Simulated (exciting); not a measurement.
**Hf L₃-edge absorption of HfS2, all-electron BSE**

Aim: the Hf L₃ absorption edge of HfS2 with the electron–hole interaction treated explicitly, and what each term of the kernel does.

Main program and level: exciting sodium; X-ray absorption, core-level Bethe-Salpeter equation, exchange and statically screened direct term, Tamm-Dancoff, all-electron LAPW+lo LDA.

### Step 1. Starting point

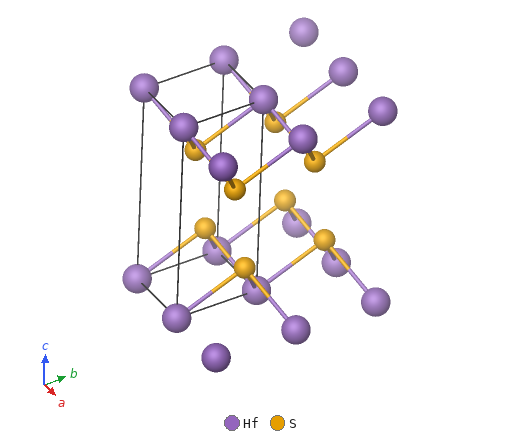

Start, viewed slightly off an axis; hafnium purple, sulfur orange. 2×2×1 cells are drawn. Bonds to atoms that aren't drawn are left out. Some periodic images of atoms are drawn too.

Coordinates:

```xyz
3
Lattice="3.6397 0.0000 0.0000 -1.8198 3.1520 0.0000 0.0000 0.0000 6.0556" Properties=species:S:1:pos:R:3 pbc="T T T"
Hf    0.0000    0.0000    0.0000
S     0.0000    2.1014    1.4294
S     1.8198    1.0507    4.6262
```

Differences between curves are given as r.m.s. difference over r.m.s. height.

### Step 2. Ground state

The species files are the program's own, with muffin-tin radii set in the input.

Input file input.xml:

```
<input>
  <title>HfS2</title>
  <structure speciespath="." autormt="false" epslat="1.0e-5">
    <crystal>
      <basevect>6.8779684845 0.0000000000 0.0000000000</basevect>
      <basevect>-3.4389842423 5.9564954340 0.0000000000</basevect>
      <basevect>0.0000000000 0.0000000000 11.4433545968</basevect>
    </crystal>
    <species speciesfile="Hf.xml" rmt="2.300">
      <atom coord="0.0000000000 0.0000000000 0.0000000000"/>
    </species>
    <species speciesfile="S.xml" rmt="2.300">
      <atom coord="0.3333333333 0.6666666667 0.2360479500"/>
      <atom coord="0.6666666667 0.3333333333 0.7639520500"/>
    </species>
  </structure>
  <groundstate do="fromscratch" xctype="LDA_PW" ngridk="5 5 2" rgkmax="7" gmaxvr="14" nempty="8" swidth="0.001" maxscl="100" epsengy="1e-5"/>
</input>
```

On the command line:

```
> OMP_NUM_THREADS=1 mpirun -n 2 exciting
```

The program printed:

```text
EXCITING SODIUM started
********************************************************************************
* Ground-state run starting from atomic densities                              *
********************************************************************************
+ Starting initialization                                                      +
 Lattice vectors (cartesian) :
      6.8779684845      0.0000000000      0.0000000000
     -3.4389842423      5.9564954340      0.0000000000
      0.0000000000      0.0000000000     11.4433545968
 Reciprocal lattice vectors (cartesian) :
      0.9135234221      0.5274229937     -0.0000000000
      0.0000000000      1.0548459873      0.0000000000
      0.0000000000     -0.0000000000      0.5490684794
 Unit cell volume                           :     468.8180783623
 Brillouin zone volume                      :       0.5290969459
 Species :    1 (Hf)
     parameters loaded from                 :    Hf.xml
     name                                   :    hafnium
     nuclear charge                         :     -72.00000000
     electronic charge                      :      72.00000000
     atomic mass                            :  325367.36570000
     muffin-tin radius                      :       2.30000000
     # of radial points in muffin-tin       :     600
     atomic positions (lattice) :
       1 :   0.00000000  0.00000000  0.00000000
 Species :    2 (S)
     parameters loaded from                 :    S.xml
     name                                   :    sulphur
     nuclear charge                         :     -16.00000000
     electronic charge                      :      16.00000000
     atomic mass                            :   58452.74216000
     muffin-tin radius                      :       2.30000000
     # of radial points in muffin-tin       :     300
     atomic positions (lattice) :
       1 :   0.33333333  0.66666667  0.23604795
       2 :   0.66666667  0.33333333  0.76395205
 Total number of atoms per unit cell        :       3
 Spin treatment                             :    spin-unpolarised
 Number of Bravais lattice symmetries       :      24
 Number of crystal symmetries               :      12
 k-point grid                               :       5    5    2
 Total number of k-points                   :      10
 k-point set is reduced with crystal symmetries
 R^MT_min * |G+k|_max (rgkmax)              :       7.00000000
 Species with R^MT_min                      :       1 (Hf)
 Maximum |G+k| for APW functions            :       3.04347826
 Maximum |G| for potential and density      :      14.00000000
 G-vector grid sizes                        :      32    32    54
 Total number of G-vectors                  :   21747
 Maximum angular momentum used for
     APW functions                          :       8
     computing H and O matrix elements      :       8
     potential and density                  :       8
     inner part of muffin-tin               :       2
 Total nuclear charge                       :    -104.00000000
 Total electronic charge                    :     104.00000000
 Total core charge                          :      66.00000000
 Total valence charge                       :      38.00000000
 Number of empty states                     :       8
 Total number of valence states             :      28
 Maximum Hamiltonian size                   :     269
 Maximum number of plane-waves              :     234
 Total number of local-orbitals             :      35
 Exchange-correlation type                  :       3
     Perdew-Wang, Phys. Rev. B 45, 13244 (1992)
 Smearing scheme                            :    Gaussian
 Smearing width                             :       0.00100000
 Using multisecant Broyden potential mixing
+ Ending initialization                                                        +
********************************************************************************
* Groundstate module started                                                   *
********************************************************************************
 Output level for this task is set to normal
+ Self-consistent loop started                                                 +
 Density and potential initialised from atomic data
+ SCF iteration number :    1                                                  +
 Total energy                               :    -15869.96212439
 _______________________________________________________________
 Fermi energy                               :         0.15952685
 Kinetic energy                             :     17685.32158217
 Coulomb energy                             :    -33205.66982769
 Exchange energy                            :      -339.70010112
 Correlation energy                         :        -9.91377775
 DOS at Fermi energy (states/Ha/cell)       :         0.00000000
 Electron charges :
     core                                   :        66.00000000
     core leakage                           :         0.00008976
     valence                                :        38.00000000
     interstitial                           :         4.93947626
     charge in muffin-tin spheres :
                  atom     1    Hf          :        68.75196841
                  atom     2     S          :        15.15427766
                  atom     3     S          :        15.15427766
     total charge in muffin-tins            :        99.06052374
     total charge                           :       104.00000000
 Estimated fundamental gap                  :         0.08114143
        valence-band maximum at    1      0.0000  0.0000  0.0000
     conduction-band minimum at    8      0.4000  0.0000  0.5000
[... further iterations ...]
| Convergence targets achieved. Performing final SCF iteration                 +
 Total energy                               :    -15884.97574785
 _______________________________________________________________
 Fermi energy                               :         0.16152903
 Kinetic energy                             :     17673.03315039
 Coulomb energy                             :    -33208.34302104
 Exchange energy                            :      -339.75373330
 Correlation energy                         :        -9.91214389
 DOS at Fermi energy (states/Ha/cell)       :         0.00000000
 Electron charges :
     core                                   :        66.00000000
     core leakage                           :         0.00009044
     valence                                :        38.00000000
     interstitial                           :         5.17251499
     charge in muffin-tin spheres :
                  atom     1    Hf          :        69.06673397
                  atom     2     S          :        14.88037552
                  atom     3     S          :        14.88037552
     total charge in muffin-tins            :        98.82748501
     total charge                           :       104.00000000
 Estimated fundamental gap                  :         0.04115648
        valence-band maximum at    1      0.0000  0.0000  0.0000
     conduction-band minimum at    8      0.4000  0.0000  0.5000
+ Self-consistent loop stopped                                                 +
 STATE.OUT is written
********************************************************************************
* Groundstate module stopped                                                   *
********************************************************************************
 Total time spent (seconds)                 :        36.30
- CAUTION! Warnings have been written in file WARNING.OUT !                    -
| EXCITING SODIUM stopped                                                      =
```

Wall time 38 s (2 MPI ranks of Intel Xeon Platinum 8488C (Sapphire Rapids), shared host).

The warnings file holds hints only, no warning.

The mesh shows a gap of 1.12 eV. Core levels (Dirac, from the valence top):

```csv
atom,level,energy (eV)
Hf,3s1/2,-2531.5
Hf,3p1/2,-2310.7
Hf,3p3/2,-2055.6
Hf,3d3/2,-1680.8
Hf,3d5/2,-1625.1
Hf,4s1/2,-505.2
Hf,4p1/2,-414.8
Hf,4p3/2,-356.2
Hf,4d3/2,-207.4
Hf,4d5/2,-196.7
```

### Step 3. A richer basis for the empty states

Each species file gets more local orbitals, built from u and its energy derivative at 0.15 Ha and u at 0.9 Ha.

input.xml is that of step 2.

Input file SPECIES.xml, added lines:

```
<lo l="L">  <!-- L = 0, 1, 2, and 3 from Cs on -->
  <wf matchingOrder="0" trialEnergy="0.1500" searchE="false"/>
  <wf matchingOrder="1" trialEnergy="0.1500" searchE="false"/>
  <wf matchingOrder="0" trialEnergy="0.9000" searchE="false"/>
</lo>
```

On the command line:

```
> OMP_NUM_THREADS=1 mpirun -n 2 exciting
```

The program printed:

```text
EXCITING SODIUM started
********************************************************************************
* Ground-state run starting from atomic densities                              *
********************************************************************************
+ Starting initialization                                                      +
[... lattice and species ...]
 Spin treatment                             :    spin-unpolarised
 Number of Bravais lattice symmetries       :      24
[...]
+ Self-consistent loop stopped                                                 +
 STATE.OUT is written
********************************************************************************
* Groundstate module stopped                                                   *
********************************************************************************
 Total time spent (seconds)                 :        25.81
- CAUTION! Warnings have been written in file WARNING.OUT !                    -
| EXCITING SODIUM stopped                                                      =
[key lines of the parts left out:]
Total energy                               :    -15884.97730686
Fermi energy                               :         0.16188456
```

The job ended after 27 s (2 MPI ranks).

Against the first ground state the total energy moves by -14 meV an atom and the gap by 0.00 eV.

(Continued in part 2 of 3.)

[Banner, clock and machine lines of the logs are left out without a mark of their own.]

[Logs are printed without paths, hosts, clocks, repeated set-up lines and the standing remarks that a program may print on its own settings, such as how far it seeks lower states.]

[Hosts, paths, dates, database ids (printed as entryN), source tags and the programs' standing remarks are cut or masked in the printed files.]
